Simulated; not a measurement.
Geometry relaxation of Zr3Ti2C5 (part 1 of 2)

Zr3Ti2C5 (I4/mmm, 10 atoms in the cell), computed with DFT PBE, scalar-relativistic, plane waves, PAW, no spin polarisation.

The structure was made by a generator, so it may or may not be a known phase. Figures and captions count atoms from 1; the log counts them from 0 in places.

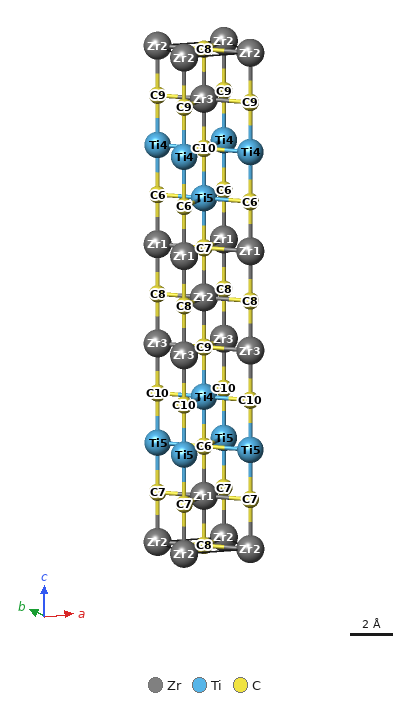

**Figure 1.** The structure as given in the input (ball-and-stick view of the cell 2 times as large as that of the calculation, set on its symmetry axes, seen slightly off an axis; atoms are numbered from 1 in the order of the input). An atom can appear more than once, as a periodic image. Near neighbours in the periodic cell (some may lie outside the picture): Zr has 6 C at 2.43 Å; Ti has 6 C at 2.43 Å; C has 5 Ti at 2.43 Å and 1 Zr at 2.43 Å; C has 1 Ti at 2.43 Å and 5 Zr at 2.43 Å; C has 6 Zr at 2.43 Å.

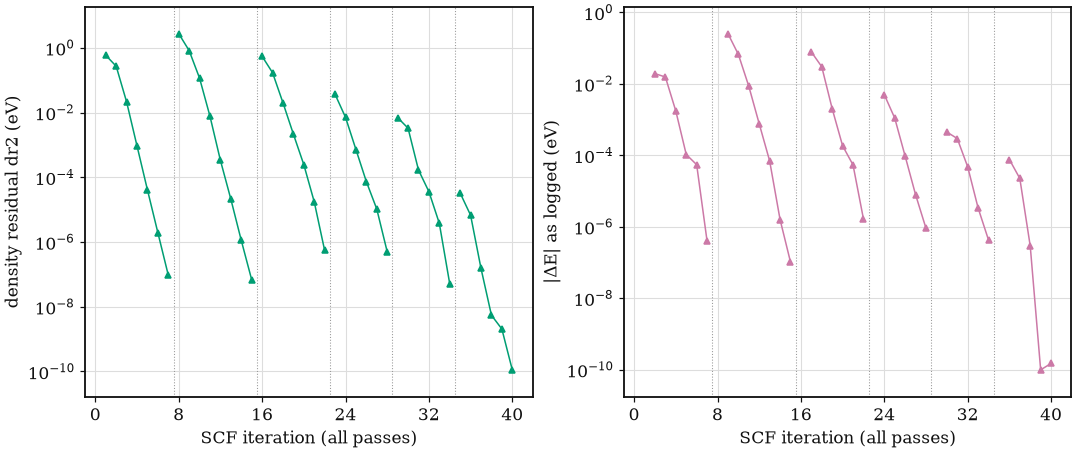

**Figure 2.** Convergence of the self-consistent field: density residual dr2 and size of the energy change against the SCF iteration. The dotted lines part the SCF passes of the relaxation: geometry steps, rejected trials and re-solves on a re-selected basis. The 6 passes take 6 to 8 iterations each, 40 in all.

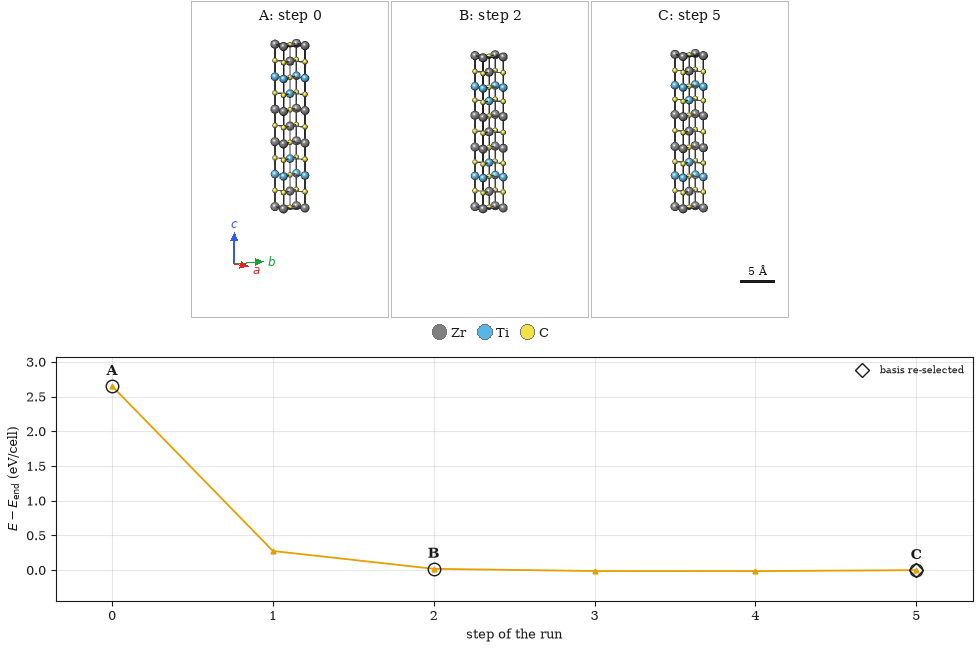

**Figure 3.** Frames of the relaxation (ball-and-stick view of the cell 2 times as large as that of the calculation, set on its symmetry axes, seen slightly off an axis) above the curves, on which the letters mark them (the first geometry is step 0 here and step 1 in the log).

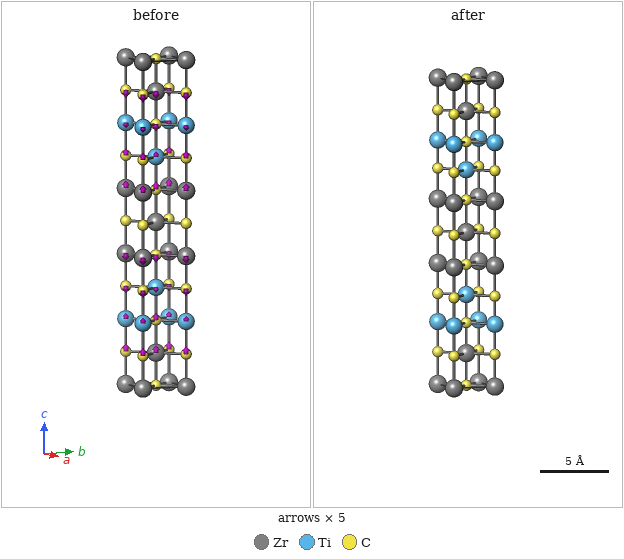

**Figure 4.** Before (left) and after (right) the relaxation, at one scale (ball-and-stick view of the cell 2 times as large as that of the calculation, set on its symmetry axes, seen slightly off an axis). The pink arrows give the displacements (without the part carried along by the change of the cell), magnified 5 times. The largest moves relative to the cell, 0.12 Å, are those of C7 and C9. Largest moves by element: C 0.12 Å, Zr 0.11 Å, Ti 0.08 Å. The volume changes by −16.2 %, with a = b 3.435 → 3.248 Å (−5.5 %), c 24.292 → 22.780 Å (−6.2 %). Among the contacts that change: Ti4–C6 2.429 → 2.090 Å, Ti4–C9 2.429 → 2.240 Å, Zr1–C6 2.429 → 2.272 Å, Zr1–C7 2.429 → 2.297 Å. The space group stays I4/mmm (No. 139). Over 4 geometry steps the energy falls by 2.666 eV per cell of the calculation. The largest force component goes from 0.56 to 0.0081 eV/Å. Pressure: −27.57 GPa at the start and −0.21 GPa at the end. A last SCF at the same geometry on a re-selected plane-wave basis shifts the energy by +13.8 meV per cell of the calculation. (Atoms are counted from 1 in the order of the input.)

These pictures come from the run below.

## The input
```yaml
crystal:
  lattice:
    - [-1.71768599, 1.71768599, 12.14587409]
    - [1.71768599, -1.71768599, 12.14587409]
    - [1.71768599, 1.71768599, -12.14587409]
  atoms:
    - { symbol: Zr, position: [0.6, 0.6, 0.0] }
    - { symbol: Zr, position: [0.0, 0.0, 0.0] }
    - { symbol: Zr, position: [0.4, 0.4, 0.0] }
    - { symbol: Ti, position: [0.8, 0.8, 0.0] }
    - { symbol: Ti, position: [0.2, 0.2, 0.0] }
    - { symbol: C, position: [0.7, 0.7, 0.0] }
    - { symbol: C, position: [0.1, 0.1, 0.0] }
    - { symbol: C, position: [0.5, 0.5, 0.0] }
    - { symbol: C, position: [0.9, 0.9, 0.0] }
    - { symbol: C, position: [0.3, 0.3, 0.0] }
basis:
  ecutwfc: 420
kpoints:
  mp_grid: { grid: [8, 8, 8] }
hamiltonian:
  xc: pbe
scf:
  occupations: { method: gaussian, width: 0.1 }
  lower_state_search: "off"
output:
  forces: true
  stress: true
  eigenvalues: true
relax:
  adjacent_minimum: "off"
  f_tol: 0.04
  max_steps: 70
  cell: { stress_tol: 0.4 }
```

Run as:
```bash
dft run input.yaml --threads 4 --pin off --max-ram 8192MiB --backend cpu --events-out ev --progress --plain --runs-dir out
```

## The program's output
```
basis.fft_grid_basis auto: the FFT boxes are laid along the combinations [[1, 0, 1], [0, 1, 1], [0, 0, 1]] of the cell's own vectors, 3.435, 3.435 and 12.386 Å long. The dense box has 24×24×90 points. Along the cell's own vectors, as sized, it would have 90×90×90, 14.06 times as many. Of the 16 symmetry operations that the crystal satisfies within crystal.symmetry.tolerance (time reversal apart; of a slab, those that keep its plane) the dense box along the cell's own vectors carries 16, and the one as laid loses 12 of those. basis.fft_grid_basis: typed keeps the cell's own vectors: state it where this run's energies or levels are differenced outside the engine with another run's, or held beside a run that keeps those vectors.
Engine: dft, x86_64-unknown-linux-gnu
Pseudopotentials: kind: paw
Pseudopotential: Zr, paw, valence charge 12, recommended cutoff 420 eV (normal), Zr.paw
Pseudopotential: Ti, paw, valence charge 12, recommended cutoff 420 eV (normal), Ti.paw
Pseudopotential: C, paw, valence charge 4, recommended cutoff 420 eV (normal), C.paw
Functional definition: PBE
  parameter kappa = 0.804
  parameter beta = 0.06672455060314922
  exchange = pbe_x(kappa = kappa, mu = beta*pi^2/3)
  correlation = pbe_c(beta = beta)
Crystal: 10 atoms, lattice volume = 143.343 Å³
Basis set: ecut = 420 eV, 2793 PW (Γ), FFT grids on a1+a3, a2+a3, a3, exchange–correlation on 48×48×180 points (8 copies of the dense FFT grid, shifted against one another)
Bands: 50, of which v1, the nominal top of the filled ones, is band 40 counted from 1 (39 counted from 0)
Symmetry: 16 space group operations
Space group: I4/mmm (ITA 139), of the structure as read, at distance tolerance 5.2e-5 Å
k-points: 59 of 512
Non-local potential: Zr, projectors of the file, l = 0: 3, l = 1: 2, l = 2: 2, l = 3: 2
Non-local potential: Ti, projectors of the file, l = 0: 3, l = 1: 2, l = 2: 3, l = 3: 1
Non-local potential: C, projectors of the file, l = 0: 2, l = 1: 2, l = 2: 1
PAW form: soft (Blöchl's): semilocal exchange-correlation on the pseudo side does not see the compensation charge
PAW one-centre angular grid: Zr, 590 points (default); XC on 64 Gauss nodes
PAW one-centre angular grid: Ti, 590 points (default); XC on 64 Gauss nodes
PAW one-centre angular grid: C, 110 points (default); XC on 64 Gauss nodes
Initial density: superposition of atomic densities (neutral atoms: chi_scale 0, normalization atom), corrected by the library's trained network
Initial wavefunctions: pseudopotential atomic-orbital guess
Functional: x = pbe(κ = 0.804, μ = 0.2195149727645171), c = pbe(β = 0.06672455060314922)
SCF iter   1: F=—  HF=-18810.744135 eV  |F-HF|=—  |Δ(HF+E_count)|=         —  Δρ=6.02e-3  dr2=5.86e-1  ethr=1.77e-3  ⟨swp⟩=4.1  Hψ=10897  notcnv=0
preconditioner: auto → Kerker (q_TF=auto, 2.476 Å⁻¹)  [metal: Δε(μ)=0.005 eV  Ē_g=5.734 eV  σ=0.100 eV  W_gap=0.03  n_scr=32 (ndim 8)  ℏωp=19.6 eV  f_vac=0.000  D(μ)=1.80/eV (n_scr^D=4)]
SCF iter   2: F=—  HF=-18810.724831 eV  |F-HF|=—  |Δ(HF+E_count)|=   1.93e-2  Δρ=3.32e-3  dr2=2.69e-1  ethr=7.32e-4  ⟨swp⟩=1.0  Hψ=3422  notcnv=0  defer=1
SCF iter   3: F=—  HF=-18810.709323 eV  |F-HF|=—  |Δ(HF+E_count)|=   1.55e-2  Δρ=8.85e-4  dr2=2.13e-2  ethr=3.36e-4  ⟨swp⟩=1.3  Hψ=2871  notcnv=0  defer=1
SCF iter   4: F=—  HF=-18810.707590 eV  |F-HF|=—  |Δ(HF+E_count)|=   1.73e-3  Δρ=3.93e-4  dr2=9.24e-4  ethr=2.66e-5  ⟨swp⟩=1.5  Hψ=2905  notcnv=0  defer=1
SCF iter   5: F=—  HF=-18810.707485 eV  |F-HF|=—  |Δ(HF+E_count)|=   1.05e-4  Δρ=1.37e-4  dr2=4.06e-5  ethr=1.15e-6  ⟨swp⟩=2.0  Hψ=3416  notcnv=0  defer=1
SCF iter   6: F=—  HF=-18810.707430 eV  |F-HF|=—  |Δ(HF+E_count)|=   5.45e-5  Δρ=3.53e-5  dr2=1.93e-6  ethr=5.07e-8  ⟨swp⟩=2.0  Hψ=4061  notcnv=0  defer=67
SCF iter   7: F=-18810.707431 eV  HF=-18810.707431 eV  |F-HF|=1.82e-9  |Δ(HF+E_count)|=   3.93e-7  Δρ=8.32e-6  dr2=9.41e-8  ethr=1.25e-10  ⟨swp⟩=8.3  Hψ=12297  notcnv=0
SCF 1 converged in 7 iterations: F = -18810.707431 eV  dr2 = 9.41e-8
  greatest PAW one-centre occupation: 0.999 electrons in one spin orbital (limit 2), on the Ti atom at site 4 (counted from 0), in its partial waves of l = 0
relax step   1: F+E_penalty+E_count = -18810.70743084 eV  Δ(F+E_penalty+E_count) = +0.000e0 eV  max|allowed force component| = 5.610e-1 eV/Å  Δτ_max = 0.0000 Å  P = -27.568 GPa  Ω = 143.343 Å³  (7 SCF iters, dr2 threshold 1.00e-7 eV, accepted)
Crystal: 10 atoms, lattice volume = 123.794 Å³
Basis set: ecut = 420 eV, 2459 PW (Γ), FFT grids on a1+a3, a2+a3, a3, exchange–correlation on 48×48×180 points (8 copies of the dense FFT grid, shifted against one another)
Initial density: handed on by an earlier stage of this run
Initial wavefunctions: those handed on with the density
SCF iter   1: F=—  HF=-18813.413162 eV  |F-HF|=—  |Δ(HF+E_count)|=         —  Δρ=2.97e-2  dr2=2.73e0  ethr=3.10e-3  ⟨swp⟩=9.4  Hψ=11389  notcnv=0
preconditioner: auto → Kerker (q_TF=auto, 2.537 Å⁻¹)  [metal: Δε(μ)=0.009 eV  Ē_g=6.781 eV  σ=0.100 eV  W_gap=0.05  n_scr=32 (ndim 8)  ℏωp=21.1 eV  f_vac=0.000  D(μ)=1.49/eV (n_scr^D=4)]
SCF iter   2: F=—  HF=-18813.159205 eV  |F-HF|=—  |Δ(HF+E_count)|=   2.54e-1  Δρ=1.13e-2  dr2=8.18e-1  ethr=3.10e-3  ⟨swp⟩=2.0  Hψ=3867  notcnv=0  defer=157
SCF iter   3: F=—  HF=-18813.092617 eV  |F-HF|=—  |Δ(HF+E_count)|=   6.66e-2  Δρ=2.37e-3  dr2=1.15e-1  ethr=1.02e-3  ⟨swp⟩=2.1  Hψ=3483  notcnv=0  defer=184
SCF iter   4: F=—  HF=-18813.084045 eV  |F-HF|=—  |Δ(HF+E_count)|=   8.57e-3  Δρ=7.37e-4  dr2=7.61e-3  ethr=1.43e-4  ⟨swp⟩=2.1  Hψ=3340  notcnv=0  defer=175
SCF iter   5: F=—  HF=-18813.083285 eV  |F-HF|=—  |Δ(HF+E_count)|=   7.61e-4  Δρ=2.68e-4  dr2=3.32e-4  ethr=9.51e-6  ⟨swp⟩=1.7  Hψ=3214  notcnv=0  defer=153
SCF iter   6: F=—  HF=-18813.083215 eV  |F-HF|=—  |Δ(HF+E_count)|=   6.97e-5  Δρ=1.05e-4  dr2=2.11e-5  ethr=4.15e-7  ⟨swp⟩=2.0  Hψ=3572  notcnv=0  defer=153
SCF iter   7: F=—  HF=-18813.083213 eV  |F-HF|=—  |Δ(HF+E_count)|=   1.59e-6  Δρ=2.56e-5  dr2=1.12e-6  ethr=2.64e-8  ⟨swp⟩=2.0  Hψ=3709  notcnv=0  defer=153
SCF iter   8: F=-18813.083213 eV  HF=-18813.083213 eV  |F-HF|=3.94e-8  |Δ(HF+E_count)|=   1.03e-7  Δρ=6.52e-6  dr2=6.80e-8  ethr=1.25e-9  ⟨swp⟩=10.6  Hψ=11040  notcnv=0
the search or the solves at the SCF's close seem to have found levels that the self-consistency loop had missed (the run counts 1). By its estimate they hold under 1e-12 electrons; where the run keeps them, the occupations were computed again with them
SCF 2 converged in 8 iterations: F = -18813.083213 eV  dr2 = 6.80e-8
relax step   2: F+E_penalty+E_count = -18813.08321320 eV  Δ(F+E_penalty+E_count) = -2.376e0 eV  max|allowed force component| = 6.729e-1 eV/Å  Δτ_max = 0.0363 Å  P = -6.190 GPa  Ω = 123.794 Å³  energy of the carried Pulay correction = +2.385e-2 eV  (8 SCF iters, dr2 threshold 1.00e-6 eV, accepted)
Crystal: 10 atoms, lattice volume = 117.802 Å³
Basis set: ecut = 420 eV, 2321 PW (Γ), FFT grids on a1+a3, a2+a3, a3, exchange–correlation on 48×48×180 points (8 copies of the dense FFT grid, shifted against one another)
iter 1 solved again at ethr=6.77e-4 eV; its pass at ethr=3.10e-3 eV (dr2=5.42e-1 eV) is discarded
SCF iter   1: F=—  HF=-18813.451006 eV  |F-HF|=—  |Δ(HF+E_count)|=         —  Δρ=1.73e-2  dr2=5.43e-1  ethr=6.77e-4  ⟨swp⟩=1.0  Hψ=15888  notcnv=0
preconditioner: auto → Kerker (q_TF=auto, 2.558 Å⁻¹)  [metal: Δε(μ)=0.049 eV  Ē_g=6.832 eV  σ=0.100 eV  W_gap=0.26  n_scr=32 (ndim 8)  ℏωp=21.6 eV  f_vac=0.000  D(μ)=0.95/eV (n_scr^D=4)]
SCF iter   2: F=—  HF=-18813.372888 eV  |F-HF|=—  |Δ(HF+E_count)|=   7.81e-2  Δρ=8.18e-3  dr2=1.70e-1  ethr=6.77e-4  ⟨swp⟩=1.7  Hψ=3168  notcnv=0
SCF iter   3: F=—  HF=-18813.342751 eV  |F-HF|=—  |Δ(HF+E_count)|=   3.01e-2  Δρ=1.65e-3  dr2=2.00e-2  ethr=2.12e-4  ⟨swp⟩=2.3  Hψ=3974  notcnv=0
SCF iter   4: F=—  HF=-18813.340743 eV  |F-HF|=—  |Δ(HF+E_count)|=   2.01e-3  Δρ=5.80e-4  dr2=2.15e-3  ethr=2.50e-5  ⟨swp⟩=2.0  Hψ=3403  notcnv=0
SCF iter   5: F=—  HF=-18813.340559 eV  |F-HF|=—  |Δ(HF+E_count)|=   1.84e-4  Δρ=1.87e-4  dr2=2.45e-4  ethr=2.68e-6  ⟨swp⟩=1.8  Hψ=3120  notcnv=0
SCF iter   6: F=—  HF=-18813.340505 eV  |F-HF|=—  |Δ(HF+E_count)|=   5.37e-5  Δρ=6.67e-5  dr2=1.74e-5  ethr=3.06e-7  ⟨swp⟩=1.8  Hψ=3281  notcnv=0
SCF iter   7: F=-18813.340503 eV  HF=-18813.340504 eV  |F-HF|=3.45e-7  |Δ(HF+E_count)|=   1.65e-6  Δρ=1.91e-5  dr2=5.47e-7  ethr=1.25e-9  ⟨swp⟩=5.9  Hψ=13180  notcnv=0
SCF 3 converged in 7 iterations: F = -18813.340503 eV  dr2 = 5.47e-7
relax step   3: F+E_penalty+E_count = -18813.34050342 eV  Δ(F+E_penalty+E_count) = -2.573e-1 eV  max|allowed force component| = 1.212e-1 eV/Å  Δτ_max = 0.0935 Å  P = +4.687 GPa  Ω = 117.802 Å³  energy of the carried Pulay correction = +3.187e-2 eV  (7 SCF iters, dr2 threshold 1.00e-6 eV, accepted)
Crystal: 10 atoms, lattice volume = 120.173 Å³
Basis set: ecut = 420 eV, 2339 PW (Γ), FFT grids on a1+a3, a2+a3, a3, exchange–correlation on 48×48×180 points (8 copies of the dense FFT grid, shifted against one another)
iter 1 solved again at ethr=4.30e-5 eV; its pass at ethr=3.10e-3 eV (dr2=3.44e-2 eV) is discarded
SCF iter   1: F=—  HF=-18813.378427 eV  |F-HF|=—  |Δ(HF+E_count)|=         —  Δρ=4.50e-3  dr2=3.64e-2  ethr=4.30e-5  ⟨swp⟩=1.1  Hψ=13968  notcnv=0
preconditioner: auto → Kerker (q_TF=auto, 2.549 Å⁻¹)  [metal: Δε(μ)=0.018 eV  Ē_g=6.653 eV  σ=0.100 eV  W_gap=0.10  n_scr=32 (ndim 8)  ℏωp=21.4 eV  f_vac=0.000  D(μ)=1.19/eV (n_scr^D=4)]
SCF iter   2: F=—  HF=-18813.373455 eV  |F-HF|=—  |Δ(HF+E_count)|=   4.97e-3  Δρ=1.74e-3  dr2=7.11e-3  ethr=4.30e-5  ⟨swp⟩=1.9  Hψ=3314  notcnv=0
SCF iter   3: F=—  HF=-18813.372354 eV  |F-HF|=—  |Δ(HF+E_count)|=   1.10e-3  Δρ=3.32e-4  dr2=7.19e-4  ethr=8.88e-6  ⟨swp⟩=2.0  Hψ=3561  notcnv=0
SCF iter   4: F=—  HF=-18813.372259 eV  |F-HF|=—  |Δ(HF+E_count)|=   9.46e-5  Δρ=1.11e-4  dr2=7.32e-5  ethr=8.99e-7  ⟨swp⟩=1.4  Hψ=3013  notcnv=0
SCF iter   5: F=—  HF=-18813.372251 eV  |F-HF|=—  |Δ(HF+E_count)|=   7.90e-6  Δρ=3.96e-5  dr2=1.04e-5  ethr=9.14e-8  ⟨swp⟩=2.0  Hψ=3578  notcnv=0
SCF iter   6: F=-18813.372250 eV  HF=-18813.372251 eV  |F-HF|=3.91e-7  |Δ(HF+E_count)|=   9.02e-7  Δρ=1.24e-5  dr2=4.99e-7  ethr=1.25e-9  ⟨swp⟩=4.6  Hψ=11064  notcnv=0
SCF 4 converged in 6 iterations: F = -18813.372250 eV  dr2 = 4.99e-7
relax step   4: F+E_penalty+E_count = -18813.37225014 eV  Δ(F+E_penalty+E_count) = -3.175e-2 eV  max|allowed force component| = 8.394e-2 eV/Å  Δτ_max = 0.0109 Å  P = -0.109 GPa  Ω = 120.173 Å³  energy of the carried Pulay correction = +2.865e-2 eV  (6 SCF iters, dr2 threshold 1.00e-6 eV, accepted)
Crystal: 10 atoms, lattice volume = 120.167 Å³
iter 1 solved again at ethr=9.29e-6 eV; its pass at ethr=3.10e-3 eV (dr2=7.43e-3 eV) is discarded
```

The PBE cell relaxation behind this (10 atoms in its input) took 86 s of wall time on 4 threads of Intel Xeon at 2.5 GHz (Skylake/Cascade Lake), with a peak memory of 0.77 GiB. The host was shared, and the program was a development build.
